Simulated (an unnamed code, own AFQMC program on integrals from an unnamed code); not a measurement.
# ZrN (quartet): quantum Monte Carlo beside coupled cluster at distance Zr1–N2 = 1.576 Å, def2-SVP, part 2 of 2

unnamed code, Gaussian basis, and an in-house AFQMC program on its integrals; all values are calculated; def2-SVP, frozen cores. The steps go on from the part before.

## Step 9: CCSDT(Q) on UHF

Contents of in.yaml:

```yaml
crystal:
  periodic: [false, false, false]
  atoms:
    - {symbol: Zr, position_ang: [0.000000, 0.000000, 0.000000]}
    - {symbol: N, position_ang: [0.000000, 0.000000, 1.576000]}
basis:
  gaussian: {orbitals: def2-SVP}
magnetization: {spin_polarized: true, initial_magnetization: 3}
correlation: {method: ccsdt_q, electrons: outside_noble_gas}
```

Started as:

```
$ dft run in.yaml --threads 1 --pin off --events-out ev --progress --plain --max-ram 1382MiB
```

Standard output:

```text
Functional definition: HF
  name "HF"
  cite "Fock, Z. Phys. 61, 126 (1930) doi:10.1007/BF01340294"
  parent pbe
  exchange = exact_x
  correlation = 0
806 factors; integrals over basis functions are off by at most 1.7e-7 eV
mean field evaluation 1: about -2738.1539 eV, gradient 2.7e1 eV
mean field evaluation 2: about -2738.1617 eV, gradient 2.7e1 eV
mean field evaluation 4: about -2741.6454 eV, gradient 2.5e0 eV
mean field evaluation 8: about -2741.7909 eV, gradient 1.9e-1 eV
mean field evaluation 16: about -2741.6383 eV, gradient 2.5e0 eV
mean field evaluation 32: about -2739.5631 eV, gradient 9.1e-1 eV
mean field evaluation 64: about -2740.8606 eV, gradient 2.2e-6 eV
mean field evaluation 96: about -2741.7701 eV, gradient 1.6e0 eV
mean field evaluation 128: about -2741.7808 eV, gradient 4.4e-1 eV
mean field evaluation 160: about -2740.8640 eV, gradient 1.4e-3 eV
mean field evaluation 192: about -2739.3064 eV, gradient 3.8e-2 eV
mean field evaluation 224: about -2741.7734 eV, gradient 1.1e0 eV
mean field evaluation 256: about -2739.5497 eV, gradient 2.8e0 eV
mean field evaluation 288: about -2738.6944 eV, gradient 2.3e0 eV
mean field evaluation 320: about -2738.6897 eV, gradient 9.3e-3 eV
mean field evaluation 352: about -2737.0001 eV, gradient 6.6e0 eV
mean field evaluation 384: about -2739.6569 eV, gradient 6.7e-1 eV
mean field evaluation 416: about -2738.8264 eV, gradient 1.9e-2 eV
mean field evaluation 448: about -2738.8264 eV, gradient 9.5e-3 eV
mean field evaluation 480: about -2736.4013 eV, gradient 1.5e-2 eV
mean field evaluation 512: about -2740.3453 eV, gradient 2.2e0 eV
mean field evaluation 544: about -2740.4476 eV, gradient 3.1e-3 eV
mean field evaluation 576: about -2740.8640 eV, gradient 5.6e-4 eV
mean field evaluation 608: about -2737.8438 eV, gradient 2.3e0 eV
mean field evaluation 640: about -2739.8345 eV, gradient 1.8e-1 eV
mean field evaluation 672: about -2737.0896 eV, gradient 3.6e-1 eV
mean field evaluation 704: about -2737.0896 eV, gradient 3.6e-1 eV
mean field evaluation 736: about -2736.9437 eV, gradient 1.1e-1 eV
mean field evaluation 768: about -2739.7142 eV, gradient 5.2e-1 eV
mean field evaluation 800: about -2739.6502 eV, gradient 7.5e-1 eV
mean field evaluation 832: about -2738.9814 eV, gradient 1.4e0 eV
mean field evaluation 864: about -2741.7924 eV, gradient 9.7e-4 eV
mean field evaluation 896: about -2740.4476 eV, gradient 3.8e-3 eV
mean field evaluation 928: about -2740.8606 eV, gradient 1.9e-2 eV
mean field evaluation 960: about -2740.8606 eV, gradient 1.7e-3 eV
mean field evaluation 992: about -2739.6725 eV, gradient 1.8e-2 eV
mean field evaluation 1024: about -2739.3066 eV, gradient 2.1e-6 eV
mean field -2741.79242241 eV, -100.7590130698 hartree, gradient 5.1e-6 eV, S^2 3.764194; 23 other end points of the search recorded, 0 dependent functions left out
determinant -2741.79242241 eV, -100.7590130698 hartree, with singles and doubles -2747.41817673 eV, -100.9657557281 hartree
determinant -2740.86399330 eV, -100.7248939293 hartree, with singles and doubles -2746.40958152 eV, -100.9286905375 hartree
determinant -2740.86064091 eV, -100.7247707313 hartree, with singles and doubles -2746.40546906 eV, -100.9285394074 hartree
determinant -2740.44760669 eV, -100.7095920039 hartree, with singles and doubles -2746.03266795 eV, -100.9148392193 hartree
determinant -2739.83583998 eV, -100.6871099917 hartree, with singles and doubles -2745.62479993 eV, -100.8998503462 hartree
determinant -2739.67252746 eV, -100.6811083673 hartree, with singles and doubles -2745.29110395 eV, -100.8875872450 hartree
determinant -2739.64267926 eV, -100.6800114665 hartree, with singles and doubles -2745.26232669 eV, -100.8865297003 hartree
determinant -2739.58104265 eV, -100.6777463627 hartree, with singles and doubles -2745.09669314 eV, -100.8804427795 hartree
determinant -2739.38029043 eV, -100.6703688547 hartree, with singles and doubles -2744.93410382 eV, -100.8744677321 hartree
determinant -2739.30664731 eV, -100.6676625198 hartree, with singles and doubles -2744.83079318 eV, -100.8706711364 hartree
determinant -2739.02211887 eV, -100.6572062926 hartree, with singles and doubles -2744.71326460 eV, -100.8663520407 hartree
determinant -2738.82637564 eV, -100.6500128615 hartree, with singles and doubles -2744.38627013 eV, -100.8543352154 hartree
determinant -2738.68971070 eV, -100.6449905178 hartree, with singles and doubles -2744.19714380 eV, -100.8473849512 hartree
determinant -2738.65526476 eV, -100.6437246526 hartree, with singles and doubles -2744.22339706 eV, -100.8483497405 hartree
5 core orbitals not correlated: weight in the atoms' cores, before any rotation towards them, 0.928 or more for the frozen orbitals, at most 0.051 for the correlated occupied ones
reference -2741.79242241 eV, -100.7590130698 hartree; 6, 3 occupied and 34, 37 virtual orbitals, 806 factors
second order -5.44813375 eV of doubles, -0.00000000 eV of singles
cycle   1  -5.31649014 eV  change    1.3e-1 eV  update   1.2e-1
cycle   2  -5.66537659 eV  change   -3.5e-1 eV  update   7.4e-2
cycle   3  -5.91588521 eV  change   -2.5e-1 eV  update   2.7e-2
cycle   4  -5.91251368 eV  change    3.4e-3 eV  update   1.1e-2
cycle   5  -5.89831138 eV  change    1.4e-2 eV  update   6.1e-3
cycle   6  -5.90056371 eV  change   -2.3e-3 eV  update   3.4e-3
cycle   7  -5.90586199 eV  change   -5.3e-3 eV  update   1.8e-3
cycle   8  -5.90589363 eV  change   -3.2e-5 eV  update   9.4e-4
cycle   9  -5.90548159 eV  change    4.1e-4 eV  update   6.0e-4
cycle  10  -5.90578397 eV  change   -3.0e-4 eV  update   3.2e-4
cycle  11  -5.90573815 eV  change    4.6e-5 eV  update   2.3e-4
cycle  12  -5.90594704 eV  change   -2.1e-4 eV  update   1.6e-4
cycle  13  -5.90592921 eV  change    1.8e-5 eV  update   9.6e-5
cycle  14  -5.90591026 eV  change    1.9e-5 eV  update   5.3e-5
cycle  15  -5.90589191 eV  change    1.8e-5 eV  update   3.0e-5
cycle  16  -5.90588416 eV  change    7.8e-6 eV  update   1.9e-5
cycle  17  -5.90589609 eV  change   -1.2e-5 eV  update   1.2e-5
cycle  18  -5.90589655 eV  change   -4.6e-7 eV  update   7.7e-6
cycle  19  -5.90590278 eV  change   -6.2e-6 eV  update   4.6e-6
cycle  20  -5.90590274 eV  change    4.6e-8 eV  update   2.6e-6
cycle  21  -5.90590361 eV  change   -8.8e-7 eV  update   1.6e-6
cycle  22  -5.90590238 eV  change    1.2e-6 eV  update   1.0e-6
cycle  23  -5.90590274 eV  change   -3.7e-7 eV  update   6.2e-7
perturbative correction -0.01569493 eV, -0.0005767780 hartree
Total energy: -2747.71402008 eV, -100.9766277704 hartree
```

It took 25 s on 1 thread of Arm Neoverse V2, shared host; peak memory 0.28 GiB.

From the report: ⟨S²⟩ of the determinant 3.764 (pure quartet: 3.75); correlation -5.9216 eV; T1 0.028; largest double amplitude 0.05.

## Step 10: Phaseless AFQMC, CISD trial on UHF

It reads the integrals that the CCSD(T) run on this determinant wrote.

Started as:

```
$ afqmc ham --method phaseless --trial cisd --walkers 60 --populations 1 --least-time 40 --time-step 0.005 --steps-per-block 50 --equilibration-blocks 40 --max-blocks 300 --target-error 0.00036 --factor-cut 1e-05 --start spin_pure --seed 209 --release-times 0.24,0.6,1.2,2,3,4.2 --release-step 0.04 --release-every 4 --taylor-order 6
```

Standard output:

```text
orbitals 40  electrons 6 3  factors 335 of 470
reference energy -100.75901080 Eh
CCSD correlation -0.20676702 Eh in 13 cycles, weight of the determinant in the CISD state 0.9009
energy of the start -100.965538 Eh
 block  time / (1/Eh)  mean weight  energy / Eh
     1     0.250  1.0000  -100.965794
     2     0.500  1.0011  -100.968574
     3     0.750  1.0027  -100.970423
     4     1.000  1.0011  -100.972507
     5     1.250  0.9993  -100.970137
     6     1.500  1.0000  -100.967811
     7     1.750  1.0009  -100.971368
     8     2.000  0.9983  -100.971669
     9     2.250  0.9990  -100.980379
    10     2.500  0.9984  -100.975252
    17     4.250  1.0006  -100.977646
    25     6.250  0.9990  -100.977859
    33     8.250  0.9985  -100.974906
    41    10.250  1.0017  -100.972759
    49    12.250  0.9998  -100.968033
    57    14.250  1.0000  -100.981362
    65    16.250  1.0006  -100.988889
    73    18.250  1.0009  -100.983170
    81    20.250  1.0023  -100.971888
    89    22.250  0.9994  -100.980090
    97    24.250  1.0014  -100.975392
   105    26.250  1.0004  -100.982986
   113    28.250  0.9984  -100.969953
   121    30.250  1.0020  -100.996079
   129    32.250  0.9997  -100.970331
   137    34.250  1.0032  -100.974023
   145    36.250  1.0000  -100.971208
   153    38.250  0.9990  -100.972012
   161    40.250  0.9992  -100.994508
   169    42.250  0.9986  -100.974365
   177    44.250  1.0028  -100.975551
   185    46.250  1.0015  -100.974901
   193    48.250  0.9994  -100.969479
   201    50.250  0.9989  -100.975515
   209    52.250  0.9994  -100.975626
   217    54.250  0.9982  -100.973955
   225    56.250  0.9976  -100.973422
   233    58.250  1.0007  -100.971138
   241    60.250  0.9995  -100.974560
   249    62.250  0.9980  -100.975213
   257    64.250  1.0003  -100.972319
   265    66.250  1.0016  -100.970494
   273    68.250  1.0010  -100.970427
   281    70.250  0.9986  -100.974151
   289    72.250  1.0014  -100.983280
   297    74.250  1.0007  -100.976356
   305    76.250  1.0015  -100.972914
   313    78.250  1.0020  -100.975796
   321    80.250  1.0014  -100.974222
   329    82.250  1.0007  -100.971187
   337    84.250  1.0004  -100.969797
blocks merged  error / Eh  count
     1  0.000467  300
     2  0.000594  150
     4  0.000741  75
     8  0.000882  37
    16  0.000776  18
    32  0.000777  9
released: time / (1/Eh)  energy / Eh  error  mean overlap
  0.24  -100.977440  0.000991  1.0021
  0.60  -100.975985  0.000546  1.0140
  1.20  -100.976825  0.000777  1.0132
  2.00  -100.977273  0.000839  0.9962
  3.00  -100.975509  0.001116  1.0063
  4.20  -100.977394  0.001607  1.0129
energy -100.976612 +/- 0.000882 Eh
```

Hardware: 1 thread of Arm Neoverse V2, shared host.

Energy -2747.7136 ± 0.0240 eV. Caveats: constraint bias not in the error; error above the target.

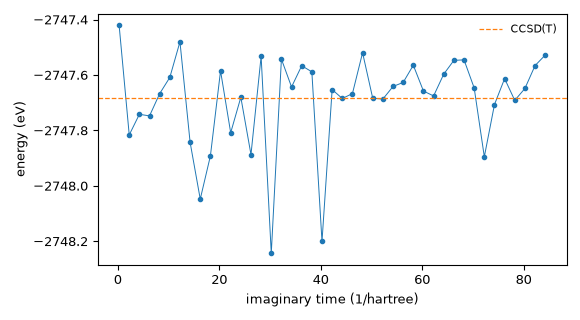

Block energies along the walk.

## Step 11: Phaseless AFQMC, single-determinant trial on UHF

It reads the integrals that the CCSD(T) run on this determinant wrote.

Started as:

```
$ afqmc ham --method phaseless --trial hf --walkers 120 --populations 1 --least-time 40 --time-step 0.005 --steps-per-block 20 --equilibration-blocks 160 --max-blocks 600 --target-error 0.00108 --factor-cut 1e-05 --start spin_pure --seed 5629 --taylor-order 6
```

Standard output:

```text
orbitals 40  electrons 6 3  factors 335 of 470
reference energy -100.75901080 Eh
CCSD correlation -0.20676702 Eh in 13 cycles, weight of the determinant in the CISD state 0.9009
energy of the start -100.759112 Eh
 block  time / (1/Eh)  mean weight  energy / Eh
     1     0.100  1.0014  -100.806172
     2     0.200  1.0011  -100.844786
     3     0.300  1.0014  -100.873346
     4     0.400  0.9998  -100.893652
     5     0.500  0.9994  -100.899483
     6     0.600  1.0018  -100.924785
     7     0.700  1.0022  -100.944460
     8     0.800  1.0006  -100.952286
     9     0.900  1.0000  -100.944099
    10     1.000  0.9999  -100.960155
    20     2.000  0.9996  -100.981444
    39     3.900  1.0004  -100.984968
    58     5.800  1.0016  -100.966133
    77     7.700  0.9998  -100.951845
    96     9.600  1.0016  -100.950427
   115    11.500  1.0023  -100.983450
   134    13.400  1.0002  -100.960130
   153    15.300  1.0016  -100.959214
   172    17.200  1.0005  -100.948466
   191    19.100  0.9986  -100.994573
   210    21.000  1.0005  -100.992469
   229    22.900  0.9989  -100.951079
   248    24.800  0.9998  -100.984982
   267    26.700  1.0016  -101.000383
   286    28.600  0.9999  -100.980371
   305    30.500  1.0004  -100.988805
   324    32.400  1.0019  -100.962489
   343    34.300  1.0009  -101.003908
   362    36.200  1.0005  -100.951347
   381    38.100  1.0004  -100.960370
   400    40.000  1.0014  -101.003264
   419    41.900  1.0011  -101.011910
   438    43.800  1.0008  -100.970014
   457    45.700  1.0011  -100.970131
   476    47.600  1.0001  -100.943090
   495    49.500  0.9998  -100.983931
   514    51.400  0.9995  -100.976017
   533    53.300  1.0011  -100.980110
   552    55.200  1.0001  -100.974313
   571    57.100  0.9988  -100.981839
   590    59.000  0.9991  -100.937463
   609    60.900  1.0009  -100.969091
   628    62.800  0.9972  -100.979252
   647    64.700  1.0004  -101.107064
   666    66.600  1.0010  -100.947053
   685    68.500  1.0020  -100.946983
   704    70.400  1.0018  -100.988714
   723    72.300  1.0018  -100.965760
   742    74.200  0.9941  -100.958830
blocks merged  error / Eh  count
     1  0.000941  600
     2  0.001259  300
     4  0.001629  150
     8  0.001935  75
    16  0.002173  37
    32  0.002879  18
    64  0.002261  9
energy -100.971523 +/- 0.002879 Eh
```

Energy -2747.5751 ± 0.0783 eV. The run doesn't count as converged. Caveats: constraint bias not in the error; error not settled; error above the target.

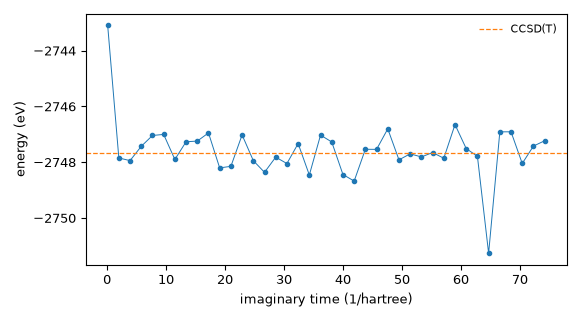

Block energies along the walk.

## Step 12: Free-projection AFQMC, CISD trial on UHF

It reads the integrals that the CCSD(T) run on this determinant wrote.

Started as:

```
$ afqmc ham --method free --trial cisd --walkers 60 --time-step 0.03 --max-blocks 80 --target-error 0.00036 --factor-cut 1e-05 --seed 9980 --times 0,0.3,0.6,1.2,1.8,2.4,3.6,4.8,6 --taylor-order 8
```

Standard output:

```text
orbitals 40  electrons 6 3  factors 335 of 470
reference energy -100.75901080 Eh
CCSD correlation -0.20676702 Eh in 13 cycles, weight of the determinant in the CISD state 0.9009
repeat  energy at the last time / Eh  error
    10  -100.978257  0.003644
    20  -100.979141  0.002938
    30  -100.976813  0.002006
    40  -100.973950  0.002481
    50  -100.974735  0.002159
    60  -100.974442  0.001823
    70  -100.974846  0.001653
    80  -100.974709  0.001511
time / (1/Eh)  energy / Eh  error  mean overlap
  0.00  -100.965791  0.000206  1.1107
  0.30  -100.971942  0.000263  1.1083
  0.60  -100.974596  0.000324  1.1025
  1.20  -100.975695  0.000426  1.1127
  1.80  -100.975977  0.000402  1.1266
  2.40  -100.976261  0.000534  1.1288
  3.60  -100.975865  0.000776  1.1666
  4.80  -100.975848  0.000833  1.1742
  6.00  -100.974709  0.001511  1.2545
energy -100.974709 +/- 0.001511 Eh
```

Hardware: 1 thread of Arm Neoverse V2, shared host.

Energy -2747.6618 ± 0.0411 eV. The run doesn't count as converged. Caveats: remainder of the start not in the error; error above the target.

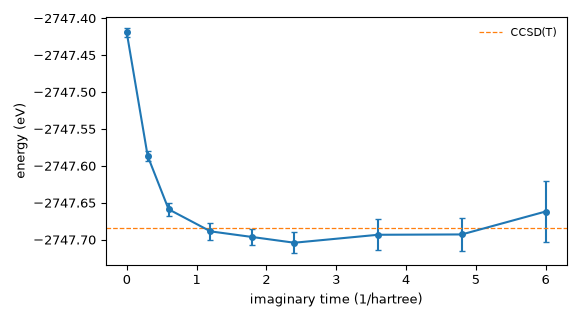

Energy against projection time, with error bars.

## Step 13: AFQMC on the ladder

On the UHF determinant, counted from CCSDT(Q) (a yardstick, not exact):

| level | energy (eV) | from CCSDT(Q) (kcal/mol) | statistical error (kcal/mol) |
| --- | --- | --- | --- |
| HF | -2741.7924 | +136.56 |  |
| MP2 | -2747.2405 | +10.92 |  |
| CCSD | -2747.4188 | +6.81 |  |
| CCSD(T) | -2747.6841 | +0.69 |  |
| CCSDT(Q) | -2747.7140 | 0.00 |  |
| Phaseless AFQMC, CISD trial, step 0.005, 60 walkers | -2747.7136 | +0.01 | 0.55 |

The functionals' totals stand on their own zeros and serve differences with other points: PBE -2761.944 eV; r2SCAN -2763.109 eV; PBE0 -2761.230 eV; B3LYP -2763.543 eV; wB97M-V -2760.163 eV; B2PLYP -2757.298 eV.

## Step 14: Results

This closing draws on all 2 parts.

```
                                        quantity                  value
                    CCSD(T) on UHF from CCSDT(Q)         +0.69 kcal/mol
Phaseless AFQMC, CISD trial on UHF from CCSDT(Q)  +0.01 ± 0.55 kcal/mol
```

**Reading.** On UHF the phaseless walk with the CISD trial lies +0.01 kcal/mol from CCSDT(Q), within three error bars. Error bars are statistical and leave out the constraint, the time step and what remains of the start. Zr carries a core potential, and spin-orbit coupling is left out.
